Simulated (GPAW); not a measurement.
**Magnetic state of CrBr2 from several starts**

A self-consistent run ends on one state, which hangs on the start. Several orders of CrBr2 are started in GPAW and their energies compared.

Method: PBE with U = 3.5 eV on Cr d; plane waves with GPAW's PAW setups, scalar-relativistic, in GPAW 26.7.0.

## (1) The structure

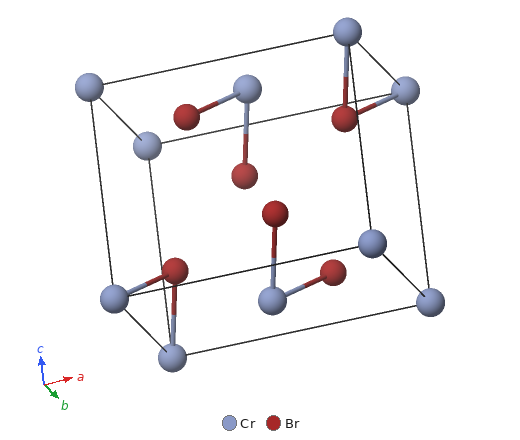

The starting structure, seen from a free direction (chromium light blue, bromine red). This picture shows the conventional cell, with its axes. Bonds to atoms that aren't drawn are left out. Some periodic images of atoms are drawn too.

Structure file:

```cif
data_structure
_symmetry_space_group_name_H-M 'P 1'
_symmetry_Int_Tables_number 1
_cell_length_a 4.1684
_cell_length_b 4.1684
_cell_length_c 6.5067
_cell_angle_alpha 95.760
_cell_angle_beta 95.760
_cell_angle_gamma 52.115
_cell_volume 88.67
loop_
_atom_site_label
_atom_site_type_symbol
_atom_site_fract_x
_atom_site_fract_y
_atom_site_fract_z
_atom_site_occupancy
Cr1 Cr 0.00000 0.00000 0.00000 1
Br2 Br 0.64577 0.64577 0.23323 1
Br3 Br 0.35423 0.35423 0.76677 1
```

The cell comes from a database of computed structures and need not be the stable phase.

## (2) Run 1 (ferro +)

Parallel moments need no larger cell; this start tests for a ferromagnetic state only. A Hubbard term is added for the open shell, at a value in common use.

order1.py reads:

```python
import json
import numpy as np
from ase import Atoms
from ase.parallel import paropen, parprint
from gpaw import GPAW

atoms = Atoms(['Cr', 'Br', 'Br'],
    cell=[[3.744669, -1.831055, 0.0],
         [3.744669, 1.831055, 0.0],
         [-0.726847, 0.0, 6.465946]],
    scaled_positions=[[0.0, 0.0, 0.0],
         [0.645774, 0.645774, 0.233228],
         [0.354226, 0.354226, 0.766772]],
    pbc=True,
    magmoms=[3.0, 0.0, 0.0])
atoms.calc = GPAW(mode={'name': 'pw', 'ecut': 550},
    xc='PBE',
    kpts={'size': (10, 10, 6), 'gamma': True},
    occupations={'name': 'fermi-dirac', 'width': 0.05},
    convergence={'density': 1e-05, 'energy': 1e-05},
    maxiter=200,
    setups={'Cr': ':d,3.5'},
    txt='order1.txt')
e = atoms.get_potential_energy(force_consistent=True)
res = {'free_energy': e, 'energy_sigma0': atoms.get_potential_energy(), 'fermi_energy': atoms.calc.get_fermi_level()}
res['moments'] = atoms.get_magnetic_moments().tolist()
res['total'] = atoms.get_magnetic_moment()
parprint('site moments (muB):', np.round(res['moments'], 3))
parprint(f"total moment: {res['total']:.3f} muB")
parprint(f'free energy: {e:.6f} eV')
atoms.calc.write('order1.gpw')
with paropen('results.json', 'w') as f:
    json.dump(res, f)
```

Launch:

```sh
$ OMP_NUM_THREADS=1 mpirun -n 4 gpaw python order1.py > order1.log
```

Numbers of over 12 decimals in the logs are rounded to 6 here.

The program printed:

```text
site moments (muB): [ 3.599 -0.026 -0.026]
total moment: 4.000 muB
free energy: -14.614942 eV

--- order1.txt ---
Input parameters:
  mode=PW(ecut=550),
  convergence={'density': 1e-05, 'energy': 1e-05},
  kpts=MonkhorstPack(size=(10, 10, 6), gamma=True),
  maxiter=200,
  occupations=Occupations(name='fermi-dirac', width=0.05),
  setups={'Cr': ':d,3.5'},
  xc=XC(name='PBE')

Diagonalizing LCAO Hamiltonian
Converting LCAO to pw mode

            Br

                  Br

       Cr

Atoms  # Å, Bohr magnetons
|   | symbol |        x |         y |        z |    initial magnetic moments |
|---|--------|----------|-----------|----------|-----------------------------|
| 0 |     Cr | 0.000000 |  0.000000 | 0.000000 | ( 0.0000,  0.0000,  3.0000) |
| 1 |     Br | 4.666899 | -0.000000 | 1.508040 | ( 0.0000,  0.0000,  0.0000) |
| 2 |     Br | 2.095592 | -0.000000 | 4.957906 | ( 0.0000,  0.0000,  0.0000) |

Unit cell  # Å
| periodic |         x |         y |        z |  lengths |    angles |
|----------|-----------|-----------|----------|----------|-----------|
|      yes |  3.744669 | -1.831055 | 0.000000 | 4.168370 | 95.759511 |
|      yes |  3.744669 |  1.831055 | 0.000000 | 4.168370 | 95.759511 |
|      yes | -0.726847 |  0.000000 | 6.465946 | 6.506671 | 52.115090 |

Number of symmetries: 4

BZ-sampling:
  Number of BZ points: 600
  Number of IBZ points: 172

  Monkhorst-Pack size: [10, 10, 6]
  Monkhorst-Pack shift: [0.05, 0.05, 0.083333]

K-points  # in reciprocal-cell coordinates
|     |                                coordinates |     weight |
|-----|--------------------------------------------|------------|
|   0 | (  0.00000000,   0.00000000,   0.00000000) | 0.00166667 |
|   1 | (  0.00000000,   0.00000000,   0.16666667) | 0.00333333 |
|   2 | (  0.00000000,   0.00000000,   0.33333333) | 0.00333333 |
|   3 | (  0.00000000,   0.00000000,   0.50000000) | 0.00166667 |
|   4 | (  0.10000000,  -0.10000000,   0.00000000) | 0.00333333 |
|   5 | (  0.10000000,  -0.10000000,   0.16666667) | 0.00666667 |
|   6 | (  0.10000000,  -0.10000000,   0.33333333) | 0.00666667 |
|   7 | (  0.10000000,  -0.10000000,   0.50000000) | 0.00333333 |
|   8 | (  0.10000000,   0.00000000,  -0.33333333) | 0.00666667 |
|   9 | (  0.10000000,   0.00000000,  -0.16666667) | 0.00666667 |
| ... |                                            |            |
| 171 | (  0.50000000,   0.50000000,   0.50000000) | 0.00166667 |

Plane wave coefficients: 2621
Cutoff: 550.0 eV

Spin-components: 2 (collinear spins)
Bands:           17
Projectors:      16
Spin-degeneracy: 1
Datatype:        complex128

Parallelization:
  kpt:    4
  domain: 1
  band:   1

Density:
  Valence electrons: 20.0
  Components: 2
  Grid points: [24 24 36]
  Charge: 0.0  # |e|

Potential:
  Grid points: [24 24 36]

species:
  Cr:
    name:    Chromium
    Z:       24.0
    valence: 6
    core:    18
    charge:  0.0  # [|e|]
    Hubbard: {U: 3.5,  # eV
              l: 2,
              scale: True}
    compensation charges:
      type: gauss
      rc: 0.35  # [Å]
      lmax: 2
    cutoffs:
      filter: 2.14  # [Å]
      core: 3.04  # [Å]
    projectors
    | kind |    occ | energy [eV] | rcut [Å] |
    |------|--------|-------------|----------|
    |   4s |  1.000 |      -4.007 |    1.164 |
    |   4p |  0.000 |      -0.989 |    1.217 |
    |   3d |  5.000 |      -2.913 |    1.111 |
    |    s |        |      23.205 |    1.164 |
    |    p |        |      26.223 |    1.217 |
    |    d |        |      24.299 |    1.111 |

    Using partial waves for Cr as LCAO basis

  Br:
    name:    Bromine
    Z:       35.0
    valence: 7
    core:    28
    charge:  0.0  # [|e|]
    compensation charges:
      type: gauss
      rc: 0.35  # [Å]
      lmax: 2
    cutoffs:
      filter: 1.98  # [Å]
      core: 2.38  # [Å]
    projectors
    | kind |    occ | energy [eV] | rcut [Å] |
    |------|--------|-------------|----------|
    |   4s |  2.000 |     -20.121 |    1.111 |
    |   4p |  5.000 |      -7.861 |    1.111 |
    |    s |        |       7.091 |    1.111 |
    |    p |        |      19.351 |    1.111 |
    |    d |        |       0.000 |    1.111 |

    Using partial waves for Br as LCAO basis

Reference energy: -170386.872908  # eV

eigensolver:
  PPCG
  Converge bands: occupied
  niter=2

density mixing:
  MSR1-Mixer
  Pratt-step length: 0.05
  Maximum mixing coefficient: 0.75
  Old densities: 10
  SVD Regularization: 0.005
  Good broyden scale: 1.0
  Trust region scale: 1.0
  Backstep threshold: 4.0
  History deletion threshold: 6.0
  Fourier metric: weight=20.0, sigma=0.015

occupation numbers:
  Fermi-Dirac:
    width: 0.0500  # eV

poisson solver:
  ecut: 4400.0  # eV

xc functional:
  name: PBE with 2 nearest neighbor stencil

convergence criteria:
- Maximum integral of absolute [dens]ity change: 1e-05 electrons / valence electron
- Maximum [total energy] change in last 3 cyles: 1e-05 eV / valence electron
- Maximum integral of absolute [eigenst]ate change: 4e-08 eV^2 / valence electron
maximum number of iterations: 200

SCF iterations
|iter     |      energy | eigst |  dens |  magmom |
|---------|-------------|-------|-------|---------|
|iter:   1|  -13.250726 | +0.04 |       |  +2.9824|
|iter:   2|  -13.026279 | -1.89 | -0.67 |  +3.0333|
|iter:   3|  -14.025068 | -1.93 | -0.72 |  +3.4995|
|iter:   4|  -14.583543 | -2.06 | -1.05 |  +3.9348|
|iter:   5|  -14.610135 | -3.04 | -1.79 |  +3.9984|
|iter:   6|  -14.613571 | -3.80 | -2.15 |  +3.9993|
|iter:   7|  -14.614858 | -3.87 | -2.39 |  +3.9998|
|iter:   8|  -14.614930 | -4.79 | -2.89 |  +4.0001|
|iter:   9|  -14.614940c| -5.45 | -3.31 |  +4.0003|
|iter:  10|  -14.614941c| -6.50 | -3.83 |  +4.0000|
|iter:  11|  -14.614942c| -7.10 | -4.30 |  +4.0000|
|iter:  12|  -14.614942c| -7.52c| -4.71 |  +4.0000|
|iter:  13|  -14.614942c| -7.73c| -4.74 |  +4.0000|
|iter:  14|  -14.614942c| -7.91c| -5.00c|  +4.0000|

Converged in 14 steps
Energy contributions relative to reference atoms: (reference = -170386.872908)

Energy contributions:
  Kinetic:          24.251824
  Coulomb:         -24.612796
  Zero:             -0.018870
  External:          0.000000
  Xc:              -14.235101
  Entropy:          -0.000000
  Spinorbit:         0.000000
  ----------------------------
  Free energy:     -14.614942
  Extrapolated:    -14.614942

dipole moment: (-15.970590, 0.000000, -15.270256)  # |e|*Ang

Total magnetic moment: (0.000000, 0.000000, 4.000007)

Local magnetic moments
|        x |        y |         z |
|----------|----------|-----------|
| 0.000000 | 0.000000 |  3.598527 |  # Cr   0
| 0.000000 | 0.000000 | -0.026076 |  # Br   1
| 0.000000 | 0.000000 | -0.026076 |  # Br   2

Fermi level: 2.547
Eigenvalues  # (at kpt = [0.000, 0.000, 0.000])
| band index |      eig [eV] | occ [0-1] |      eig [eV] | occ [0-1] |
|------------|---------------|-----------|---------------|-----------|
|          0 |       -12.953 |     1.000 |       -12.936 |     1.000 |
|        ... |               |           |               |           |
|          2 |        -2.935 |     1.000 |        -2.260 |     1.000 |
|          3 |        -1.650 |     1.000 |        -0.260 |     1.000 |
|          4 |        -0.847 |     1.000 |        -0.241 |     1.000 |
|          5 |        -0.738 |     1.000 |         0.486 |     1.000 |
|          6 |        -0.366 |     1.000 |         0.496 |     1.000 |
|          7 |        -0.060 |     1.000 |         0.582 |     1.000 |
|          8 |         0.495 |     1.000 |         5.320 |     0.000 |
|          9 |         0.502 |     1.000 |         5.954 |     0.000 |
|         10 |         0.592 |     1.000 |         6.710 |     0.000 |
|         11 |         1.410 |     1.000 |         7.043 |     0.000 |
|         12 |         4.638 |     0.000 |         7.173 |     0.000 |
|         13 |         5.327 |     0.000 |         7.231 |     0.000 |
|         14 |         6.650 |     0.000 |         7.654 |     0.000 |
|         15 |         9.293 |     0.000 |         9.924 |     0.000 |
|         16 |        11.431 |     0.000 |        12.301 |     0.000 |

Gap: 2.736 eV
Transition (v -> c):
  (s=0, k=3, n=11, [0.00, 0.00, 0.50]) -> (s=0, k=7, n=12, [0.10, -0.10, 0.50])
Direct/indirect transitions are different
Direct gap: 2.862 eV
Transition at: (s=0, k=7, n=11, [0.10, -0.10, 0.50])
```

Elapsed: 78 s, on 4 MPI ranks of Arm Neoverse V2, shared host; peak memory 1.1 GiB; 5.2 min of CPU time.

Spin moment in the augmentation sphere by atom:

```
atom  spin moment in the augmentation sphere (μB)
 Cr1                                         3.60
 Br2                                        -0.03
 Br3                                        -0.03
```

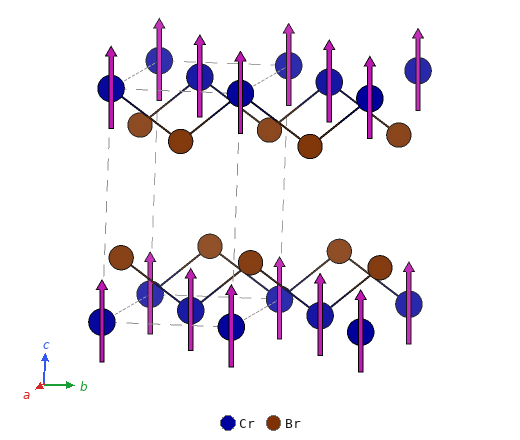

Spin moment in the augmentation sphere as arrows, the longest 3.60 μB. Up and down stand for the sign. Arrows give size and sign along the axis of quantisation, drawn up and down the page. Bonds to atoms that aren't drawn are left out. 1×2×1 conventional cells are drawn. Some periodic images of atoms are drawn too.

Read from the output:

```
magnetization : 4.000 μB
final state   : ferromagnetic
```

After 14 cycles the largest moment stands at 3.60 μB.

(Continued in part 2 of 2.)

[Logs and program files are shortened in this print: banners, set-up blocks, solver, clock and traceback lines can be left out without a mark of their own.]

[Logs are printed without paths, hosts, clocks, repeated set-up lines and the standing remarks that a program may print on its own settings, such as how far it seeks lower states.]

[Hosts, paths, dates, database ids (printed as entryN), source tags and the programs' standing remarks are cut or masked in the printed files.]

[Where a cell is said to come from a database of computed structures, the database is the Materials Project.]
